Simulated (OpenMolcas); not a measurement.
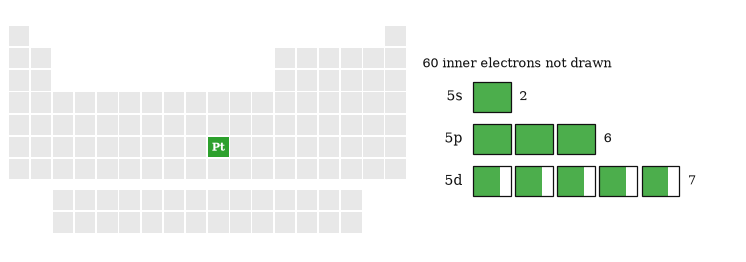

Left, the place of platinum in the periodic table; right, the outer shells of the leading configuration of the lowest level: a box for each of the 2l + 1 orbitals, shaded by the share of the shell that is filled, with the electron count at the right.

Multiconfigurational calculation, with input and output: Pt³⁺

- system: Pt³⁺.
- method: state-averaged SS-CASPT2, IPEA shift 0.25, imaginary shift 0.1 hartree, closed shells 5s 5p correlated, active space 7 electrons in the shell 5d, basis ANO-RCC-VTZP, DKH2 scalar Hamiltonian, spin-orbit coupling by RASSI with atomic mean-field integrals (OpenMolcas)

Input:
```
&GATEWAY
Coord
1

Pt 0.0 0.0 0.0
Basis=ANO-RCC-VTZP
Group=XYZ
NoMove
AngMom=0.0 0.0 0.0
AMFI
&SEWARD
&RASSCF
FileOrb=start.orb
Symmetry=1
Spin=4
nActEl=7 0 0
Inactive=15 19
Ras2=5 0
CIRoot=10 10 1
SDav=10
CIMx=300
Iter=120 100
PrWF=0.3
OrbListing=Nothing
MaxOrb=0
Atom
>>> COPY $Project.JobIph JOB001
&RASSCF
FileOrb=start.orb
Symmetry=1
Spin=2
nActEl=7 0 0
Inactive=15 19
Ras2=5 0
CIRoot=40 40 1
SDav=40
CIMx=300
Iter=120 100
PrWF=0.3
OrbListing=Nothing
MaxOrb=0
Atom
CIOnly
>>> COPY $Project.JobIph JOB002
&RASSI
NrOfJobIphs=2 10 40
1 2 3 4 5 6 7 8 9 10
1 2 3 4 5 6 7 8 9 10 11 12 13 14 15 16 17 18 19 20 21 22 23 24 25 26 27
28 29 30 31 32 33 34 35 36 37 38 39 40
IphNames
JOB001
JOB002
EJob
SpinOrbit
DIPRint=1.0
SOCoupling=1000.0
Subsets=2
MEES
Property=10
'ANGMOM' 1 'ANGMOM' 2 'ANGMOM' 3 'MLTPL  1' 1 'MLTPL  1' 2 'MLTPL  1' 3
'AMFI' 1 'AMFI' 2 'AMFI' 3 'MLTPL  2' 6
SOProperty=3
'ANGMOM' 1 'ANGMOM' 2 'ANGMOM' 3
>>> COPY JOB001 $Project.JobIph
&CASPT2
Multistate=10 1 2 3 4 5 6 7 8 9 10
Frozen=14 16
IPEA=0.25
Imaginary=0.1
MaxIter=60
WThr=0.0 0.3 0.05
PrWF=0.5
NoMix
>>> COPY JOB002 $Project.JobIph
&CASPT2
Multistate=40 1 2 3 4 5 6 7 8 9 10 11 12 13 14 15 16 17 18 19 20 21 22
23 24 25 26 27 28 29 30 31 32 33 34 35 36 37 38 39 40
Frozen=14 16
IPEA=0.25
Imaginary=0.1
MaxIter=60
WThr=0.0 0.3 0.05
PrWF=0.5
NoMix
```

The file start.orb holds starting orbitals from an earlier step. A driver script formed the levels outside the program, from RASSI's spin-orbit matrix and the CASPT2 energies (for multi-state variants, the effective Hamiltonian), averaged over the components of each term or state. The log and the time are those of the CASPT2 step.

Output (extracts):
```
--- CASPT2 ---
Orbital specifications:
      -----------------------

      Symmetry species                           1   2
                                                ag  au
      Frozen orbitals                           14  16
      Inactive orbitals                          1   3
      Active orbitals                            5   0
      Secondary orbitals                        22  23
      Deleted orbitals                           0   0
      Number of basis functions                 42  42
Type of calculation                        MS-CASPT2
      Fock operator                              state-specific
      IPEA shift                                 0.25
      Real shift                                 0.00
      Imaginary shift                            0.10
      The input orbitals will be transformed to quasi-canonical
Reference energy:      -18393.9593382924
      E2 (Non-variational):      -0.3815340868
      Shift correction:          -0.0001401956
      E2 (Variational):          -0.3816742823
      Total energy:          -18394.3410125747
      Residual norm:              0.0000007561
      Reference weight:           0.94033
      Contributions to the CASPT2 correlation energy
      Active & Virtual Only:         -0.1403260118
      One Inactive Excited:          -0.1707739010
      Two Inactive Excited:          -0.0704341739
Reference energy:      -18393.9593382924
      E2 (Non-variational):      -0.3807666885
      Shift correction:          -0.0001394979
      E2 (Variational):          -0.3809061864
      Total energy:          -18394.3402444788
      Residual norm:              0.0000007958
      Reference weight:           0.94061
      Contributions to the CASPT2 correlation energy
      Active & Virtual Only:         -0.1398183441
      One Inactive Excited:          -0.1705677360
      Two Inactive Excited:          -0.0703806085
::    CASPT2 Root  1     Total energy: -18394.34101257
::    CASPT2 Root  2     Total energy: -18394.34024448
::    CASPT2 Root  3     Total energy: -18394.34075965
::    CASPT2 Root  4     Total energy: -18394.34114725
::    CASPT2 Root  5     Total energy: -18394.34059779
::    CASPT2 Root  6     Total energy: -18394.34036436
::    CASPT2 Root  7     Total energy: -18394.34108223
::    CASPT2 Root  8     Total energy: -18394.29384848
::    CASPT2 Root  9     Total energy: -18394.29384854
::    CASPT2 Root 10     Total energy: -18394.29384853
::    MS-CASPT2 Root  1     Total energy: -18394.34227599
::    MS-CASPT2 Root  2     Total energy: -18394.34152025
::    MS-CASPT2 Root  3     Total energy: -18394.34141364
::    MS-CASPT2 Root  4     Total energy: -18394.34084326
::    MS-CASPT2 Root  5     Total energy: -18394.34030132
::    MS-CASPT2 Root  6     Total energy: -18394.34003354
::    MS-CASPT2 Root  7     Total energy: -18394.33894845
::    MS-CASPT2 Root  8     Total energy: -18394.29383664
::    MS-CASPT2 Root  9     Total energy: -18394.29382012
::    MS-CASPT2 Root 10     Total energy: -18394.29376067
--- CASPT2 ---
Orbital specifications:
      -----------------------

      Symmetry species                           1   2
                                                ag  au
      Frozen orbitals                           14  16
      Inactive orbitals                          1   3
      Active orbitals                            5   0
      Secondary orbitals                        22  23
      Deleted orbitals                           0   0
      Number of basis functions                 42  42
Type of calculation                        MS-CASPT2
      Fock operator                              state-specific
      IPEA shift                                 0.25
      Real shift                                 0.00
      Imaginary shift                            0.10
      The input orbitals will be transformed to quasi-canonical
Reference energy:      -18393.8917779469
      E2 (Non-variational):      -0.3890258606
      Shift correction:          -0.0001496560
      E2 (Variational):          -0.3891755166
      Total energy:          -18394.2809534635
      Residual norm:              0.0000006686
      Reference weight:           0.93839
      Contributions to the CASPT2 correlation energy
      Active & Virtual Only:         -0.1462785125
      One Inactive Excited:          -0.1715619904
      Two Inactive Excited:          -0.0711853577
Reference energy:      -18393.8917779469
      E2 (Non-variational):      -0.3890055682
      Shift correction:          -0.0001489905
      E2 (Variational):          -0.3891545587
      Total energy:          -18394.2809325056
      Residual norm:              0.0000006790
      Reference weight:           0.93841
      Contributions to the CASPT2 correlation energy
      Active & Virtual Only:         -0.1462178426
      One Inactive Excited:          -0.1715929751
      Two Inactive Excited:          -0.0711947505
::    CASPT2 Root  1     Total energy: -18394.28095346
::    CASPT2 Root  2     Total energy: -18394.28093251
::    CASPT2 Root  3     Total energy: -18394.28089603
::    CASPT2 Root  4     Total energy: -18394.28099106
::    CASPT2 Root  5     Total energy: -18394.28101288
::    CASPT2 Root  6     Total energy: -18394.28102647
::    CASPT2 Root  7     Total energy: -18394.28087059
::    CASPT2 Root  8     Total energy: -18394.28087457
::    CASPT2 Root  9     Total energy: -18394.28093839
::    CASPT2 Root 10     Total energy: -18394.26159278
::    CASPT2 Root 11     Total energy: -18394.26242074
::    CASPT2 Root 12     Total energy: -18394.26145074
::    CASPT2 Root 13     Total energy: -18394.26457316
::    CASPT2 Root 14     Total energy: -18394.26337490
::    CASPT2 Root 15     Total energy: -18394.26212887
::    CASPT2 Root 16     Total energy: -18394.26174262
::    CASPT2 Root 17     Total energy: -18394.26246405
::    CASPT2 Root 18     Total energy: -18394.26143154
::    CASPT2 Root 19     Total energy: -18394.26163725
::    CASPT2 Root 20     Total energy: -18394.26249668
::    CASPT2 Root 21     Total energy: -18394.26281148
::    CASPT2 Root 22     Total energy: -18394.26296390
::    CASPT2 Root 23     Total energy: -18394.26306474
::    CASPT2 Root 24     Total energy: -18394.25887306
::    CASPT2 Root 25     Total energy: -18394.25887904
::    CASPT2 Root 26     Total energy: -18394.25954917
::    CASPT2 Root 27     Total energy: -18394.25936281
::    CASPT2 Root 28     Total energy: -18394.25890091
::    CASPT2 Root 29     Total energy: -18394.21831251
::    CASPT2 Root 30     Total energy: -18394.21839683
```

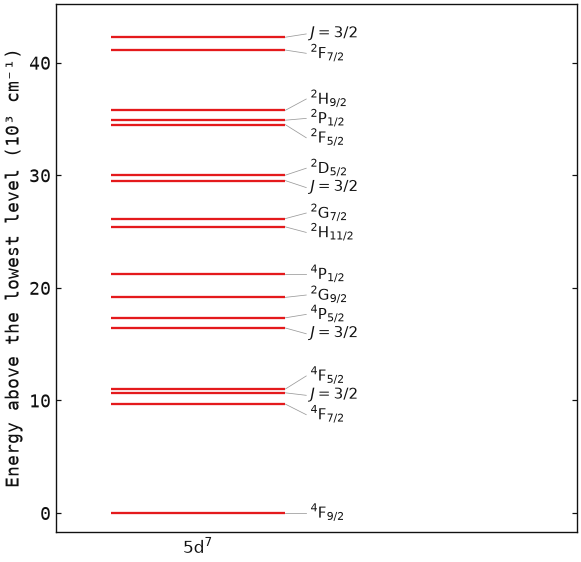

Level diagram of Pt³⁺. The lowest level is 5d⁷ ⁴F₉/₂. The first excited level, 5d⁷ ⁴F₇/₂, lies at 9,670 cm⁻¹. All levels drawn have even parity, so no electric dipole line joins them. The leading LS term holds 69 % of a level on average, 84 % of the ground level. The ground level has g = 1.297. Spin-orbit coupling puts the ground level 10,700 cm⁻¹ below the lowest spin-free term.

| Configuration | Level | E (cm⁻¹) | Landé g |
| --- | --- | --- | --- |
| 5d⁷ | ⁴F₉/₂ | 0 | 1.297 |
| 5d⁷ | ⁴F₇/₂ | 9,670 | 1.225 |
| 5d⁷ | J = 3/2 (even, mixed) | 10,670 | 1.079 |
| 5d⁷ | ⁴F₅/₂ | 11,020 | 1.148 |
| 5d⁷ | J = 3/2 (even, mixed) | 16,430 | 0.987 |
| 5d⁷ | ⁴P₅/₂ | 17,340 | 1.467 |
| 5d⁷ | ²G₉/₂ | 19,150 | 1.087 |
| 5d⁷ | ⁴P₁/₂ | 21,210 | 2.104 |
| 5d⁷ | ²H₁₁/₂ | 25,410 | 1.091 |
| 5d⁷ | ²G₇/₂ | 26,150 | 0.934 |
| 5d⁷ | J = 3/2 (even, mixed) | 29,520 | 1.187 |
| 5d⁷ | ²D₅/₂ | 30,010 | 1.190 |
| 5d⁷ | ²F₅/₂ | 34,490 | 0.902 |
| 5d⁷ | ²P₁/₂ | 34,890 | 1.232 |
| 5d⁷ | ²H₉/₂ | 35,780 | 0.970 |
| 5d⁷ | ²F₇/₂ | 41,120 | 1.111 |
| 5d⁷ | J = 3/2 (even, mixed) | 42,270 | 0.993 |

Summary:

- outcome: converged; degenerate states are split by up to 446 cm⁻¹
- lowest level: 5d⁷ ⁴F₉/₂
- first excited level: 5d⁷ ⁴F₇/₂, 9,670 cm⁻¹
- energy of the lowest spin-free term: −18394.34074 hartree
- energy of the lowest spin-orbit level: −18394.38934 hartree
- CASPT2 correlation energy: −0.3814 hartree
- largest spread among components of a term: 445.7 cm⁻¹
- lowest reference weight: 0.931
- hardware: 1 CPU thread, shared host
- wall time: 21 s

Notes:

The components of ²H, which symmetry makes degenerate, are split by 446 cm⁻¹ in CASPT2, and those of 3 more by over 50 cm⁻¹. This is an artefact; the levels of such states rest on averages and are uncertain by about as much. The run is of multi-state type; this report uses its single-state energies. Caveats: only configurations of the active space are included.
